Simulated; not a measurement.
# MoSe2: single-point calculation

MoSe2 (6 atoms in the cell), computed with DFT PBE, scalar-relativistic, plane waves, PAW, no spin polarisation.

The structure was made by swapping elements on the sites of another compound; it need not be a known phase. It belongs to a series of runs on one base structure; here: band edges sought over the zone. Figures and captions count atoms from 1; the log counts them from 0 in places.

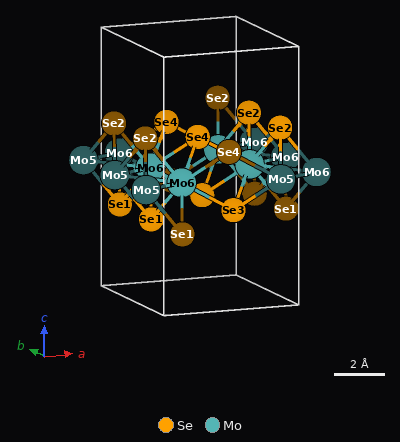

Fig. 1: The input geometry (ball-and-stick view of the 1 × 2 repeat of the cell, with the vacuum cut short, seen slightly off an axis; neighbours outside the cell are drawn fainter; atoms are numbered from 1 in the order of the input). Near neighbours in the crystal (not all of them lie inside the picture): Se has 3 Mo at 2.51 to 2.65 Å; Mo has 2 Mo at 2.81 Å and 6 Se at 2.51 to 2.65 Å.

The input:
```yaml
crystal:
  lattice:
    - [5.9601350211, 0.0, -0.006496339]
    - [0.0, 3.2895159632, 0.0]
    - [-0.1172537892, 0.0, 34.0372360537]
  atoms:
    - { symbol: Se, position: [0.0796167171, 0.75, 0.4449109074] }
    - { symbol: Se, position: [0.9203832829, 0.25, 0.5550890926] }
    - { symbol: Se, position: [0.5745571685, 0.25, 0.4588578157] }
    - { symbol: Se, position: [0.4254428315, 0.75, 0.5411421843] }
    - { symbol: Mo, position: [0.809870954, 0.75, 0.5026155403] }
    - { symbol: Mo, position: [0.190129046, 0.25, 0.4973844597] }
basis:
  ecutwfc: 420
kpoints:
  mp_grid: { grid: [6, 12, 1] }
  band_path: { path: [VBM, CBM], npoints: 2 }
hamiltonian:
  xc: pbe
scf:
  occupations: { method: gaussian, width: 0.01 }
output:
  forces: true
  stress: true
  eigenvalues: true
checkpoint:
  read: start.run
  write: ck
  compress: false
  write_wavefunctions: false
  write_every: 100000
```

Machine: 1 thread of AMD EPYC (Zen 5), 64 GiB of memory available, shared host.

Launch command:
```bash
dft run input.yaml --threads 1 --pin off --max-ram 2560MiB --backend cpu --events-out ev --progress --plain --runs-dir out
```

The program's output:
```
Engine: dft, x86_64-unknown-linux-gnu
Pseudopotentials: kind: paw
Pseudopotential: Se, paw, valence charge 16, recommended cutoff 420 eV (normal), Se.paw
Pseudopotential: Mo, paw, valence charge 14, recommended cutoff 420 eV (normal), Mo.paw
Functional definition: PBE
  parameter kappa = 0.804
  parameter beta = 0.06672455060314922
  exchange = pbe_x(kappa = kappa, mu = beta*pi^2/3)
  correlation = pbe_c(beta = beta)
Crystal: 6 atoms, lattice volume = 667.330 Å³
Basis set: ecut = 420 eV, 13085 PW (Γ), exchange–correlation on 80×48×480 points (8 copies of the dense FFT grid, shifted against one another)
Bands: 56, of which v1, the nominal top of the filled ones, is band 46 counted from 1 (45 counted from 0)
Symmetry: 4 space group operations
Space group: P21/m (ITA 11), of the structure as read, at distance tolerance 8.7e-5 Å
k-points: 28 of 72
Non-local potential: Se, projectors of the file, l = 0: 2, l = 1: 2, l = 2: 3, l = 3: 1
Non-local potential: Mo, projectors of the file, l = 0: 3, l = 1: 2, l = 2: 2, l = 3: 1
PAW form: soft (Blöchl's): semilocal exchange-correlation on the pseudo side does not see the compensation charge
PAW one-centre angular grid: Se, 590 points (default); XC on 64 Gauss nodes
PAW one-centre angular grid: Mo, 590 points (default); XC on 64 Gauss nodes
Initial density: read from a saved state, or passed on in memory by an earlier SCF of this step, an earlier step, the calling program or the single point that the run made first
Stability of the state it starts from, as read at its close in the unpolarized treatment: not read negative (Ritz values of 1 − χ₀K, real part plus size of imaginary part, from 1.0 to 1.0, by its mixing steps under the symmetry group of the SCF that read it)
Initial wavefunctions: pseudopotential atomic-orbital guess
Functional: x = pbe(κ = 0.804, μ = 0.2195149727645171), c = pbe(β = 0.06672455060314922)
iter 1 solved again at ethr=7.10e-8 eV; its pass at ethr=3.10e-3 eV (dr2=6.53e-5 eV) is discarded
SCF iter   1: F=—  HF=-31791.791910 eV  |F-HF|=—  |Δ(HF+E_count)|=         —  Δρ=2.98e-7  dr2=1.54e-9  ethr=7.10e-8  ⟨swp⟩=5.8  Hψ=12291  notcnv=0
eigensolver tolerance schedule: the retry pair's looser diagonalisation over-reported the residual by 42424.40 of it (diagonalisation noise at 34.28 of the residual, at the tolerance the schedule requests for it); recorded, not acted on — ethr = c·dr2/N_el stays at c = 1.0e-1
preconditioner: auto → Resta (q_TF=auto, 1.961 Å⁻¹)  ε∞=2.1  [insulator: Δε(μ)=0.084 eV  Ē_g=8.111 eV  σ=0.010 eV  W_gap=1.00  n_scr=64 (ndim 8)  ℏωp=8.6 eV  f_vac=0.790  D(μ)=0.00/eV (n_scr^D=0)  ε∞_Penn≈2.1  vacuum switching on, ρ_ref=4.8e-3 e/Å³]
SCF iter   2: F=-31791.791910 eV  HF=-31791.791910 eV  |F-HF|=4.07e-9  |Δ(HF+E_count)|=   4.02e-7  Δρ=2.39e-7  dr2=1.89e-9  ethr=1.67e-12  ⟨swp⟩=10.1  Hψ=6833  notcnv=0
SCF 1 converged in 2 iterations: F = -31791.791910 eV  dr2 = 1.89e-9
  greatest PAW one-centre occupation: 1.000 electrons in one spin orbital (limit 2), on the Se atom at site 1 (counted from 0), in its partial waves of l = 2
NSCF: frozen V_eff on 16 k-points
NSCF: frozen V_eff on 16 k-points
NSCF: frozen V_eff on 4 k-points
NSCF: frozen V_eff on 5 k-points
NSCF: frozen V_eff on 3 k-points
NSCF: frozen V_eff on 8 k-points
NSCF: frozen V_eff on 5 k-points
NSCF: frozen V_eff on 8 k-points
NSCF: frozen V_eff on 1 k-points
NSCF: frozen V_eff on 7 k-points
NSCF: frozen V_eff on 3 k-points
NSCF: frozen V_eff on 8 k-points
NSCF: frozen V_eff on 5 k-points
NSCF: frozen V_eff on 5 k-points
NSCF: frozen V_eff on 5 k-points
NSCF: frozen V_eff on 5 k-points
NSCF: frozen V_eff on 3 k-points
SCF converged after 2 iterations
Free energy (F): -31791.791910 eV
Harris-Foulkes:  -31791.791910 eV  (|F-HF|=4.07e-9)
Internal energy: -31791.791910 eV  (E = F + TS)
E sigma→0 (E₀):  -31791.791910 eV
Fermi energy:    -1.908447 eV
--- Per-component energies (eV) ---
  E_band       = -2934.745908
  E_kinetic    = 1354.967127
  E_local      = -171801.987606  (includes V_loc(G=0)·N_el)
  E_nonlocal   = -2095.705993
  E_hartree    = 84936.059725
  E_xc         = -783.554847
  E_vxc        = -850.381369  (∫ρ·V_xc dr)
  E_paw        = -14048.628524  (= ΣΔE_a)
  E_vpaw       = 586.254196  (= ΣTr[D̂ρ^β])
  E_aug_tail   = -0.002271  (compensation charges beyond the density's cutoff)
  E_ewald      = 70647.060480
  E_smearing   = -0.000000  (= −TS)
  E_closure    = 0.000000  (closes the sum)
  Σ components = -31791.791910   (vs F -31791.791910, Δ=0.00e0)
--- Forces (eV/Å), atoms counted from 1 ---
  atom   1  Se    -0.00239933    -0.00000000     0.00432038
  atom   2  Se     0.00239933     0.00000000    -0.00432038
  atom   3  Se    -0.00293545    -0.00000000    -0.00007959
  atom   4  Se     0.00293545     0.00000000     0.00007959
  atom   5  Mo     0.00065770    -0.00000000     0.00209743
  atom   6  Mo    -0.00065770     0.00000000    -0.00209743
  max |Σ_I F_I| component: 4.34e-19 eV/Å
--- Stress (GPa, compression-positive) ---
       -0.001852      -0.000000       0.004160
       -0.000000       0.001739      -0.000000
        0.004160      -0.000000      -0.003762
  P = ⅓ Tr σ = -0.0013 GPa (-0.013 kbar)
--- Band table (eV; the first three rows and the last of 28) ---
  k-point 0: bands = ["-63.1175", "-63.0336", "-49.7152", "-49.7149", "-49.7120", "-49.7119", "-49.6838", "-49.6835", "-49.6679", "-49.6670", "-49.6573", "-49.6573", "-49.4520", "-49.4517", "-49.4456", "-49.4454", "-49.4038", "-49.4022", "-49.3578", "-49.3573", "-49.3508", "-49.3496", "-37.4217", "-37.2650", "-37.2410", "-37.0683", "-37.0621", "-36.8731", "-16.1874", "-15.3229", "-14.5803", "-14.5439", "-7.7532", "-7.1735", "-6.5751", "-6.2846", "-4.8775", "-4.7167", "-4.7025", "-4.1096", "-3.9007", "-3.3039", "-2.7595", "-2.7264", "-2.2564", "-1.9963", "-1.2096", "-1.1495", "-0.1939", "0.1269", "0.8471", "1.4285", "1.4885", "1.6152", "2.4447", "2.8092"]
  k-point 1: bands = ["-63.1153", "-63.0343", "-49.7149", "-49.7146", "-49.7120", "-49.7120", "-49.6838", "-49.6836", "-49.6679", "-49.6671", "-49.6573", "-49.6573", "-49.4517", "-49.4514", "-49.4457", "-49.4455", "-49.4039", "-49.4023", "-49.3578", "-49.3573", "-49.3508", "-49.3496", "-37.4198", "-37.2826", "-37.2354", "-37.0856", "-37.0530", "-36.8731", "-16.1141", "-15.2870", "-14.5606", "-14.5005", "-7.6643", "-7.0840", "-6.5728", "-6.2483", "-5.0471", "-4.9362", "-4.5752", "-4.1227", "-4.0471", "-3.3535", "-2.8204", "-2.7887", "-2.3919", "-1.9506", "-1.8640", "-0.8382", "-0.0147", "0.1217", "0.7268", "1.1563", "1.2499", "1.5508", "2.6268", "2.9214"]
  k-point 2: bands = ["-63.1090", "-63.0362", "-49.7142", "-49.7139", "-49.7122", "-49.7122", "-49.6840", "-49.6837", "-49.6679", "-49.6671", "-49.6572", "-49.6572", "-49.4510", "-49.4507", "-49.4458", "-49.4457", "-49.4040", "-49.4026", "-49.3578", "-49.3573", "-49.3506", "-49.3496", "-37.4169", "-37.3243", "-37.2242", "-37.1142", "-37.0439", "-36.8758", "-15.9019", "-15.1853", "-14.5081", "-14.3824", "-7.4228", "-6.8897", "-6.5351", "-6.1760", "-5.2833", "-5.1873", "-4.7209", "-4.5299", "-4.1785", "-3.5575", "-3.3855", "-2.8053", "-2.5100", "-2.4226", "-1.8661", "-0.8249", "0.2558", "0.2853", "0.4484", "0.5905", "1.2043", "1.5198", "2.9861", "3.2186"]
  k-point 27: bands = ["-63.0636", "-63.0636", "-49.7129", "-49.7129", "-49.7112", "-49.7112", "-49.6845", "-49.6845", "-49.6676", "-49.6676", "-49.6568", "-49.6568", "-49.4479", "-49.4479", "-49.4465", "-49.4465", "-49.4040", "-49.4040", "-49.3576", "-49.3576", "-49.3499", "-49.3499", "-37.4735", "-37.4735", "-37.1674", "-37.1674", "-36.9582", "-36.9582", "-14.6996", "-14.6996", "-14.1373", "-14.1373", "-7.8320", "-7.8320", "-6.5700", "-6.5700", "-5.6897", "-5.6897", "-4.7582", "-4.7582", "-4.3649", "-4.3649", "-3.7674", "-3.7674", "-2.8210", "-2.8210", "-0.4641", "-0.4641", "0.3591", "0.3591", "0.8949", "0.8949", "1.9684", "1.9684", "3.7121", "3.7121"]
```

Summary:

- outcome: converged
- space group (tolerance 0.01 Å): P2₁/m (11)
- electrons treated: 92
- free energy: −31791.7919 eV
- Fermi energy: −1.908 eV
- gap on the k-point mesh: 0.08 eV
- gap on the band path: 0.00 eV
- pressure: 0.00 GPa
- largest force (length of the vector): 0.005 eV/Å
- wall time: 35 s
- peak memory: 1.2 GiB
